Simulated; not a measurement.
## Be (P6_3/mmc, 2 atoms in the cell): phonon inputs changed

Wanted: the effect of changed and faulty phonon settings on Be (P6_3/mmc, 2 atoms in the cell).

Calculated with an electronic-structure code; DFT LDA, scalar-relativistic, plane waves, PAW; PAW set soft_1.

## (1) The starting structure

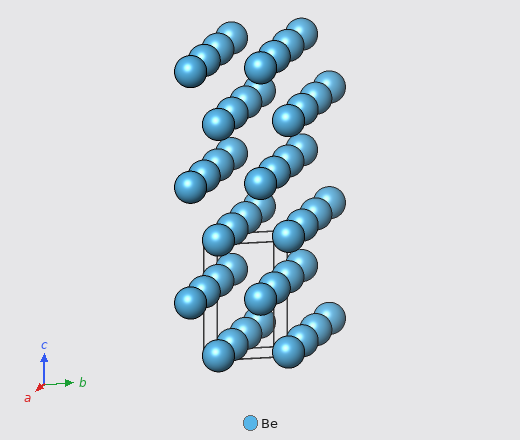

Start, viewed slightly off an axis; beryllium blue. 4×2×3 cells are drawn.

## (2) Linear response at the zone centre

The cell comes from relaxations at this level that are not shown. The zone centre comes first: it holds the modes that light can see, as far as symmetry allows. No field response is asked, since the mesh shows no gap.

File input.yaml:

```yaml
crystal:
  lattice:
    - [2.2278249395, 0.0, 0.0]
    - [-1.1139124697, 1.9293529928, 0.0]
    - [0.0, 0.0, 3.5113866065]
  atoms:
    - { symbol: Be, position: [0.3333333333, 0.6666666667, 0.25] }
    - { symbol: Be, position: [0.6666666667, 0.3333333333, 0.75] }
kpoints:
  mp_grid: { grid: [24, 24, 12] }
hamiltonian:
  xc: lda
  pseudopotentials: { kind: paw, paw: { folder: soft_1 }, xc_functional: pbe }
scf:
  occupations: { method: methfessel_paxton, width: 0.2 }
output:
  eigenvalues: true
phonons:
  method: dfpt
```

On the command line:

```bash
> dft run input.yaml --threads 4 --pin off --max-ram 10240MiB --backend cpu --events-out ev --progress --plain --runs-dir out
```

Numbers of over 12 decimals in the logs are rounded to 6 here.

The log of the run:

```text
zone centre: on kpoints.mp_grid the ground state, and the responses unless they are solved on pairs of k-points, stand on 1099 of the mesh's 6912 k-points, reduced under 4 symmetry operations, with k and −k counted as one. Each operation leaves every solved displacement unchanged or reverses it
Engine: dft, aarch64-unknown-linux-gnu
Pseudopotentials: kind: paw
Pseudopotential: Be, paw, valence charge 2, recommended cutoff 420 eV (normal), soft_1/Be.paw
Functional definition: SPW92
  exchange = slater_x
  correlation = pw_c
Crystal: 2 atoms, lattice volume = 15.093 Å³
Basis set: ecut = 420 eV, 299 PW (Γ), exchange–correlation on 30×30×48 points (8 copies of the dense FFT grid, shifted against one another)
Bands: 6, of which v1, the nominal top of the filled ones, is band 2 counted from 1 (1 counted from 0)
Symmetry: 24 space group operations
k-points: 1099 of 6912 (irreducible under 4 space group operations, time reversal used)
Non-local potential: Be, projectors of the file, l = 0: 2, l = 1: 2, l = 2: 1
PAW form: soft (Blöchl's): semilocal exchange-correlation on the pseudo side does not see the compensation charge
PAW frozen core: Be, regenerated for the run's functional, and the local potential with it (the file was generated under x = pbe(κ = 0.804, μ = 0.219515), c = pbe(β = 0.066725))
PAW one-centre angular grid: Be, 110 points (default); XC on 64 Gauss nodes
Initial density: superposition of atomic densities (chi_scale 0.1, normalization cell)
Initial wavefunctions: pseudopotential atomic-orbital guess
Functional: x = slater, c = lda
SCF iter   1: F=—  HF=-176.467323 eV  |F-HF|=—  |Δ(HF+E_count)|=         —  Δρ=1.54e-2  dr2=2.59e-2  ethr=3.10e-3  ⟨swp⟩=4.7  Hψ=54210  notcnv=0
preconditioner: auto → none  [metal: Δε(μ)=0.025 eV  Ē_g=13.227 eV  σ=0.200 eV  W_gap=0.11  n_scr=2 (ndim 8)  ℏωp=19.1 eV  f_vac=0.000  D(μ)=0.21/eV (n_scr^D=0)  sad-step TF]
SCF iter   2: F=—  HF=-176.468345 eV  |F-HF|=—  |Δ(HF+E_count)|=   1.02e-3  S|Δr|=    0.00e0  Δρ=9.43e-3  dr2=1.00e-2  ethr=6.47e-4  ⟨swp⟩=1.0  Hψ=15386  notcnv=0
SCF iter   3: F=—  HF=-176.467716 eV  |F-HF|=—  |Δ(HF+E_count)|=   6.28e-4  S|Δr|=    0.00e0  Δρ=4.88e-4  dr2=2.93e-5  ethr=2.50e-4  ⟨swp⟩=1.0  Hψ=6594  notcnv=0
SCF iter   4: F=—  HF=-176.467710 eV  |F-HF|=—  |Δ(HF+E_count)|=   6.82e-6  S|Δr|=    0.00e0  Δρ=2.22e-5  dr2=5.39e-8  ethr=7.32e-7  ⟨swp⟩=1.0  Hψ=6595  notcnv=0
SCF iter   5: F=—  HF=-176.467710 eV  |F-HF|=—  |Δ(HF+E_count)|=   1.12e-7  S|Δr|=    0.00e0  Δρ=2.59e-6  dr2=5.34e-10  ethr=1.35e-9  ⟨swp⟩=2.3  Hψ=8653  notcnv=0
SCF iter   6: F=-176.467710 eV  HF=-176.467710 eV  |F-HF|=5.97e-13  |Δ(HF+E_count)|=  4.93e-11  S|Δr|=    0.00e0  Δρ=2.15e-7  dr2=4.93e-12  ethr=1.00e-12  ⟨swp⟩=4.7  Hψ=17733  notcnv=0
the search or the solves at the SCF's close seem to have found levels that the self-consistency loop had missed (the run counts 3). By its estimate they hold under 1e-12 electrons; where the run keeps them, the occupations were computed again with them
SCF 1 converged in 6 iterations: F = -176.467710 eV  dr2 = 4.93e-12
  greatest PAW one-centre occupation: 0.364 electrons in one spin orbital (limit 2), on the Be atom at site 1 (counted from 0), in its partial waves of l = 0
DFPT response loops at Γ: preconditioner auto → Kerker (q_TF=auto, 2.187 Å⁻¹) (partly filled bands, converged f_vac=0.000); β = 1.00, the filter's whole step (`scf.mixing.beta` (0.50) is not read by the response loops under this deck's `scf.mixing.preconditioner`; to damp them name `kerker` or `kerker_dos`, under which they read `scf.mixing.beta`, and type it under 1.00, their step now; both keys bind the ground state too); Broyden in place of MSR1
SCF converged after 6 iterations
Stability not checked: this state was not tested for a lower state beside it, because cold or Methfessel-Paxton smearing, or corrected tetrahedra, fill the levels in a way that the test cannot read (fill_not_monotonic; see scf.lower_state_search)
Free energy (F): -176.467710 eV
Harris-Foulkes:  -176.467710 eV  (|F-HF|=5.97e-13)
Internal energy: -176.467247 eV  (E = F + TS)
E sigma→0 (E₀):  -176.467594 eV
Entropy (-TS):   -0.000462 eV (-0.231 meV/atom)
Fermi energy:    8.326947 eV
--- Per-component energies (eV) ---
  E_band       = 12.863207
  E_kinetic    = 44.358468
  E_local      = 6.017343  (includes V_loc(G=0)·N_el)
  E_nonlocal   = 8.094409
  E_hartree    = 0.076495
  E_xc         = -41.053755
  E_vxc        = -42.316317  (∫ρ·V_xc dr)
  E_paw        = -109.225157  (= ΣΔE_a)
  E_vpaw       = -3.443685  (= ΣTr[D̂ρ^β])
  E_aug_tail   = -0.000001  (compensation charges beyond the density's cutoff)
  E_ewald      = -84.795623
  E_core_change = 0.060574  (= ΣΔE_core)
  E_smearing   = -0.000462  (= −TS)
  E_closure    = 0.000000  (closes the sum)
  Σ components = -176.467710   (vs F -176.467710, Δ=0.00e0)
--- Band table (eV; the first three rows and the last of 1099) ---
  k-point 0: bands = ["-3.0929", "3.7435", "9.7323", "24.6946", "24.6946", "27.6184"]
  k-point 1: bands = ["-3.0328", "3.3995", "10.2204", "24.7504", "24.7504", "27.5970"]
  k-point 2: bands = ["-2.8524", "2.5963", "11.4548", "24.9152", "24.9152", "27.5235"]
  k-point 1098: bands = ["4.3736", "4.3736", "12.0057", "12.0057", "16.2978", "16.2978"]
--- Phonons (Γ-DFPT): 2 representative perturbations + reference, on 1099 of 6912 k-points (Σ response iterations 6) ---
  k mesh reduced under 4 symmetry operations, with k and −k counted as one. Each operation leaves every solved displacement unchanged or reverses it
  ASR residual: 2.914e-5 → 0.000e0 eV/Å²; symmetrization residual: 1.584e-11 eV/Å²
  ASR residual per site (eV/Å²): 2.91e-5 2.91e-5
  Γ frequencies (cm⁻¹): 0.00 0.00 0.00 478.27 478.27 715.09
  non-analytic LO–TO correction: not included (Born effective charges unavailable; polar crystals: no LO–TO splitting at Γ)
```

The job ended after 6.1 s (4 threads of Arm Neoverse V1, shared host; peak memory 0.57 GiB; 21 s of CPU time).

Reading the cycles: dr2 is the Hartree energy of the density residual (eV), the measure of convergence; HF is the Harris–Foulkes estimate of the energy, which meets the free energy F at convergence.

This step gave:

| Item | Value |
| --- | --- |
| volume per atom | 7.546 Å³ |
| gap on the k-mesh | 0 eV |
| sum-rule residual before enforcement | 2.91e-5 eV/Å² |
| point group | 6/mmm |
| highest optical mode at the zone centre (no LO-TO term) | 715.1 cm⁻¹ |
| lowest optical zone-centre mode | 478.3 cm⁻¹ |

Patterns of degenerate modes are one choice out of their space. Modes at Γ:

| mode | frequency (cm⁻¹) | symmetry |
| --- | --- | --- |
| 1 | 0.0 | acoustic |
| 2 | 0.0 | acoustic |
| 3 | 0.0 | acoustic |
| 4 | 478.3 | E2g |
| 5 | 478.3 | E2g |
| 6 | 715.1 | B1g |

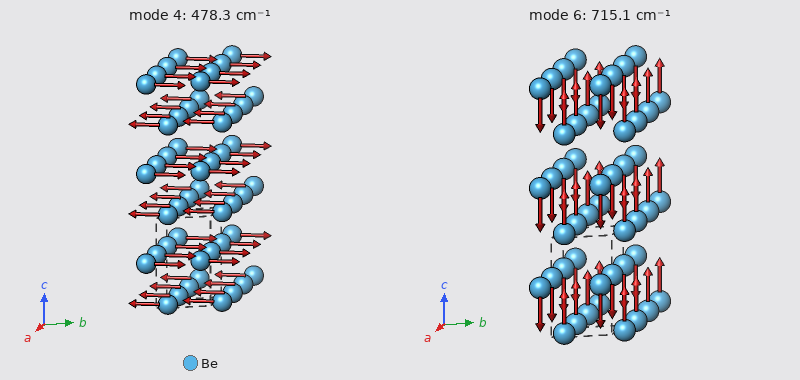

Displacement patterns of modes 4 and 6 at Γ; arrows are exaggerated. 4×2×3 cells are drawn.

Before it was imposed, the acoustic sum rule was missed by 2.9e-5 eV/Å². Small misses are needed for a sound result but don't prove that mesh and cutoff are converged. The lowest optical mode is real, 478 cm⁻¹.

## (3) The dispersion

Stability and thermal properties need the whole zone. Linear response on a 6×6×4 q mesh gives force constants as far as a supercell of that size would.

Edit input.yaml of step 2 so:

```diff
@@ -19 +19,9 @@
   method: dfpt
+  qmesh: [6, 6, 4]
+  temperatures: { t_max: 1000, t_step: 50 }
+  qpath:
+    path:
+      - [[0.0, 0.0, 0.0], [0.5, 0.0, 0.0], [0.33333333, 0.33333333, 0.0], [0.0, 0.0, 0.0], [0.0, 0.0, 0.5], [0.5, 0.0, 0.5], [0.33333333, 0.33333333, 0.5], [0.0, 0.0, 0.5]]
+      - [[0.5, 0.0, 0.5], [0.5, 0.0, 0.0]]
+      - [[0.33333333, 0.33333333, 0.5], [0.33333333, 0.33333333, 0.0]]
+    npoints: 10
```

The log of the run:

```text
[...]
Crystal: 2 atoms, lattice volume = 15.093 Å³
Basis set: ecut = 420 eV, 299 PW (Γ), exchange–correlation on 30×30×48 points (8 copies of the dense FFT grid, shifted against one another)
Bands: 6, of which v1, the nominal top of the filled ones, is band 2 counted from 1 (1 counted from 0)
Symmetry: 24 space group operations
k-points: 427 of 6912
[...]
SCF iter   1: F=—  HF=-176.467323 eV  |F-HF|=—  |Δ(HF+E_count)|=         —  Δρ=1.54e-2  dr2=2.59e-2  ethr=3.10e-3  ⟨swp⟩=4.7  Hψ=21086  notcnv=0
[...]
SCF iter   6: F=-176.467710 eV  HF=-176.467710 eV  |F-HF|=6.82e-13  |Δ(HF+E_count)|=  4.92e-11  S|Δr|=    0.00e0  Δρ=2.13e-7  dr2=4.88e-12  ethr=1.00e-12  ⟨swp⟩=4.7  Hψ=6909  notcnv=0
[...]
SCF 1 converged in 6 iterations: F = -176.467710 eV  dr2 = 4.88e-12
[...]
NSCF: frozen V_eff on 427 k-points
[...]
DFPT response loops at q = (0, 0, 0) (fractional): preconditioner auto → Kerker (q_TF=auto, 2.187 Å⁻¹) (partly filled bands, converged f_vac=0.000); β = 1.00, the filter's whole step (`scf.mixing.beta` (0.50) is not read by the response loops under this deck's `scf.mixing.preconditioner`; to damp them name `kerker` or `kerker_dos`, under which they read `scf.mixing.beta`, and type it under 1.00, their step now; both keys bind the ground state too); Broyden in place of MSR1
[...]
SCF converged after 6 iterations
[...]
Free energy (F): -176.467710 eV
[...]
Internal energy: -176.467247 eV  (E = F + TS)
E sigma→0 (E₀):  -176.467594 eV
Entropy (-TS):   -0.000462 eV (-0.231 meV/atom)
Fermi energy:    8.326947 eV
[...]
--- Band table (eV; the first three rows and the last of 427) ---
[...]
--- Phonons (Γ-DFPT): 2 representative perturbations + reference (Σ response iterations 6) ---
  ASR residual: 2.870e-5 → 0.000e0 eV/Å²; symmetrization residual: 1.568e-11 eV/Å²
  ASR residual per site (eV/Å²): 2.87e-5 2.87e-5
  Γ frequencies (cm⁻¹): 0.00 0.00 0.00 478.27 478.27 715.09
--- Phonons (arbitrary-q DFPT): 21 irreducible q on the 6×6×4 mesh ---
  q = [0.0000, 0.0000, 0.0000] (star 1, of the zone-centre solve; hermiticity 1.85e-12, symmetrization 9.25e-13): -0.00 -0.00 -0.00 478.27 478.27 715.09
  q = [0.0000, 0.0000, 0.2500] (star 2, 2 solved perturbations in 2616 linear systems a pass and spin channel, the states on 1884 of 6912 k-point pairs; hermiticity 1.26e-10, symmetrization 6.64e-11): 209.84 209.84 297.03 459.07 459.07 657.05
[...]
q = [0.0000, 0.1667, 0.0000] (star 6, 3 solved perturbations on 2100 of 6912 k-point pairs; hermiticity 3.71e-9, symmetrization 3.46e-11): 225.51 232.27 325.01 507.36 523.36 698.27
[...]
sum rule: each row above includes the acoustic sum rule's correction from the zone centre's row sums; it moved no ω² by more than (0.93 cm⁻¹)²
  mesh force constants: q→R imaginary residual 3.84e-19; ASR residual 2.870e-5 → 0.000e0 eV/Å²; symmetrization residual 1.066e-14 eV/Å²
  interpolated dispersion: 93 rows × 6 modes
  density of states and harmonic sums: on the 36×36×20 q-mesh, interpolated from the force constants of a 6×6×4 supercell (no non-analytic term)
  largest difference from the sums on the solved wave vectors: F 3.81e-3 eV, S 5.60e-6 and C_V 1.79e-6 eV/K
  zero-point energy: 0.193524 eV/cell   skipped modes (ω ≤ 0): 3   left out of the sums: 1.93e-5 of the cell's modes: C_V's classical limit lies that fraction below 3 k_B per atom; for a crystal, a wire or a layer, F and S can be off by more, and a phonons.interpolated_qmesh denser along its periods is the remedy for the sampling
```

Wall time 3.2 min (4 threads); peak memory 1.8 GiB; 12 min of CPU time.

This step gave:

- sum-rule residual before enforcement: 2.87e-5 eV/Å²
- lowest frequency on the path: 0 cm⁻¹
- highest frequency on the path or at a solved wavevector: 715.1 cm⁻¹
- mean frequency: 520.3 cm⁻¹
- Debye temperature (second moment): 990 K
- logarithmic mean frequency: 505 cm⁻¹
- lowest mode on the q mesh (acoustic modes at Γ apart): 209.8 cm⁻¹
- zero-point energy per atom: 96.76 meV
- heat capacity at 300 K: 15.22 J/(mol atoms K)
- vibrational entropy at 300 K: 8.616 J/(mol atoms K)

Frequencies (cm⁻¹) solved at each irreducible wavevector; negative means imaginary. Frequencies by wavevector, by row:

```
q in reciprocal lattice units  star  mode 1  mode 2  mode 3  mode 4  mode 5  mode 6
                        0 0 0     1       0       0       0   478.3   478.3   715.1
                     0 0 0.25     2   209.8   209.8     297   459.1   459.1     657
                     0 0 -0.5     1   370.6   370.6   370.6   370.6   519.2   519.2
                   0 0.1667 0     6   225.5   232.3     325   507.4   523.4   698.3
                0 0.1667 0.25    12   277.3   294.2   429.2   477.9   480.2   681.3
                0 0.1667 -0.5     6   373.1   373.1   387.8   387.8   601.8   601.8
                   0 0.3333 0     6     363   375.3   548.1   564.8   579.7   641.6
                0 0.3333 0.25    12     392   445.4   532.5   542.1   569.1   678.8
                0 0.3333 -0.5     6   460.1   460.1   489.4   489.4   654.5   654.5
                     0 -0.5 0     3   419.3   441.9   599.3   600.6   619.7   627.4
                  0 -0.5 0.25     6   447.8   499.1   572.5   582.7   632.5   657.3
                  0 -0.5 -0.5     3   511.8   511.8   535.8   535.8   674.4   674.4
              0.1667 0.1667 0     6   320.7   339.8   475.9   567.4   589.7   659.9
           0.1667 0.1667 0.25    12   367.4   402.8   509.9   521.7   562.5   692.5
           0.1667 0.1667 -0.5     6   420.7   420.7   492.9   492.9   644.6   644.6
              0.1667 0.3333 0    12   433.8   440.2   533.5   598.6   614.8   648.5
           0.1667 0.3333 0.25    24   442.1     480     548   593.1   635.6   669.4
           0.1667 0.3333 -0.5    12   455.5   455.5   578.2   578.2     675     675
              0.3333 0.3333 0     2   516.9   516.9   522.6   522.6   565.4   670.5
           0.3333 0.3333 0.25     4   464.8   464.8   573.3   617.2   617.2   645.7
           0.3333 0.3333 -0.5     2   440.3   440.3   611.9   611.9   670.3   670.3
```

Symmetry leaves 21 wavevectors to solve. The lowest mode among them, the acoustic zeros apart, lies at q = (0, 0, 0.25) and is real, 210 cm⁻¹.

## (4) Test: field response on

The change under test: field response on. The response to a static field needs a gap. Against the base run the input also has no q mesh and a cap on SCF iterations.

input.yaml, the sections that differ from step 3:

```yaml
scf:
  occupations: { method: methfessel_paxton, width: 0.2 }
  max_iter: 90
phonons:
  method: dfpt
  dielectric: true
  rigid_motions: translations
# crystal, kpoints, hamiltonian, output: as in step 3
```

The log of the run:

```text
Engine: dft, aarch64-unknown-linux-gnu
Pseudopotentials: kind: paw
Pseudopotential: Be, paw, valence charge 2, recommended cutoff 420 eV (normal), soft_1/Be.paw
Functional definition: SPW92
  exchange = slater_x
  correlation = pw_c
Crystal: 2 atoms, lattice volume = 15.093 Å³
Basis set: ecut = 420 eV, 299 PW (Γ), exchange–correlation on 30×30×48 points (8 copies of the dense FFT grid, shifted against one another)
Bands: 6, of which v1, the nominal top of the filled ones, is band 2 counted from 1 (1 counted from 0)
Symmetry: 24 space group operations
k-points: 1814 of 6912 (irreducible under 2 space group operations, time reversal used)
Non-local potential: Be, projectors of the file, l = 0: 2, l = 1: 2, l = 2: 1
PAW form: soft (Blöchl's): semilocal exchange-correlation on the pseudo side does not see the compensation charge
PAW frozen core: Be, regenerated for the run's functional, and the local potential with it (the file was generated under x = pbe(κ = 0.804, μ = 0.219515), c = pbe(β = 0.066725))
PAW one-centre angular grid: Be, 110 points (default); XC on 64 Gauss nodes
Initial density: superposition of atomic densities (chi_scale 0.1, normalization cell)
Initial wavefunctions: pseudopotential atomic-orbital guess
Functional: x = slater, c = lda
SCF iter   1: F=—  HF=-176.467321 eV  |F-HF|=—  |Δ(HF+E_count)|=         —  Δρ=1.54e-2  dr2=2.59e-2  ethr=3.10e-3  ⟨swp⟩=4.7  Hψ=89509  notcnv=0
preconditioner: auto → none  [metal: Δε(μ)=0.025 eV  Ē_g=13.227 eV  σ=0.200 eV  W_gap=0.11  n_scr=2 (ndim 8)  ℏωp=19.1 eV  f_vac=0.000  D(μ)=0.21/eV (n_scr^D=0)  sad-step TF]
SCF iter   2: F=—  HF=-176.468344 eV  |F-HF|=—  |Δ(HF+E_count)|=   1.02e-3  S|Δr|=    0.00e0  Δρ=9.43e-3  dr2=1.00e-2  ethr=6.47e-4  ⟨swp⟩=1.0  Hψ=25396  notcnv=0
SCF iter   3: F=—  HF=-176.467716 eV  |F-HF|=—  |Δ(HF+E_count)|=   6.28e-4  S|Δr|=    0.00e0  Δρ=4.89e-4  dr2=2.93e-5  ethr=2.50e-4  ⟨swp⟩=1.0  Hψ=10884  notcnv=0
SCF iter   4: F=—  HF=-176.467710 eV  |F-HF|=—  |Δ(HF+E_count)|=   6.78e-6  S|Δr|=    0.00e0  Δρ=2.20e-5  dr2=5.26e-8  ethr=7.34e-7  ⟨swp⟩=1.0  Hψ=10888  notcnv=0
SCF iter   5: F=—  HF=-176.467710 eV  |F-HF|=—  |Δ(HF+E_count)|=   9.98e-8  S|Δr|=    0.00e0  Δρ=2.60e-6  dr2=5.39e-10  ethr=1.32e-9  ⟨swp⟩=2.3  Hψ=14322  notcnv=0
SCF iter   6: F=-176.467710 eV  HF=-176.467710 eV  |F-HF|=7.11e-13  |Δ(HF+E_count)|=  4.84e-11  S|Δr|=    0.00e0  Δρ=2.15e-7  dr2=4.95e-12  ethr=2.50e-12  ⟨swp⟩=4.7  Hψ=29301  notcnv=0
the search or the solves at the SCF's close seem to have found levels that the self-consistency loop had missed (the run counts 3). By its estimate they hold under 1e-12 electrons; where the run keeps them, the occupations were computed again with them
SCF 1 converged in 6 iterations: F = -176.467710 eV  dr2 = 4.95e-12
[...]
Step failed. What follows is not a result of the run: it is the report of the last solve that finished, which converged after 6 SCF iterations.
Free energy (F): -176.467710 eV
Harris-Foulkes:  -176.467710 eV  (|F-HF|=7.11e-13)
Internal energy: -176.467247 eV  (E = F + TS)
E sigma→0 (E₀):  -176.467594 eV
Entropy (-TS):   -0.000462 eV (-0.231 meV/atom)
Fermi energy:    8.326947 eV
--- Per-component energies (eV) ---
  E_band       = 12.863207
  E_kinetic    = 44.358468
  E_local      = 6.017343  (includes V_loc(G=0)·N_el)
  E_nonlocal   = 8.094409
  E_hartree    = 0.076495
  E_xc         = -41.053755
  E_vxc        = -42.316317  (∫ρ·V_xc dr)
  E_paw        = -109.225157  (= ΣΔE_a)
  E_vpaw       = -3.443685  (= ΣTr[D̂ρ^β])
  E_aug_tail   = -0.000001  (compensation charges beyond the density's cutoff)
  E_ewald      = -84.795623
  E_core_change = 0.060574  (= ΣΔE_core)
  E_smearing   = -0.000462  (= −TS)
  E_closure    = 0.000000  (closes the sum)
  Σ components = -176.467710   (vs F -176.467710, Δ=0.00e0)
--- Band table (eV; the first three rows and the last of 1814) ---
  k-point 0: bands = ["-3.0929", "3.7435", "9.7323", "24.6946", "24.6946", "27.6184"]
  k-point 1: bands = ["-3.0328", "3.3995", "10.2204", "24.7504", "24.7504", "27.5970"]
  k-point 2: bands = ["-2.8524", "2.5963", "11.4548", "24.9152", "24.9152", "27.5235"]
  k-point 1813: bands = ["4.3736", "4.3736", "12.0057", "12.0057", "16.2978", "16.2978"]
End of that report.
Error: Γ-DFPT ε∞ and Z* are undefined for a ground state with partly filled bands, as here, since free carriers in a crystal screen a static homogeneous field. In a gapped crystal the cause is smearing tails, as with the default Fermi–Dirac width of 0.1 eV at gaps under some 2 eV. If the crystal has a gap, set `scf.occupations.method: fixed`, or, in a phonon run without `phonons.dynamical_quadrupoles`, leave `phonons [...]
```

The job ended after 4.4 s (4 threads; peak memory 0.47 GiB).

The run ended with an error after its SCF cycle had converged; no result of it is taken.

The fault put into the input: a field response asked of a metal.

(Continued in part 2 of 2.)

[Logs are printed without paths, hosts, clocks, repeated set-up lines and the standing remarks that a program may print on its own settings, such as how far it seeks lower states.]

[Hosts, paths, dates, database ids (printed as entryN), source tags and the programs' standing remarks are cut or masked in the printed files.]
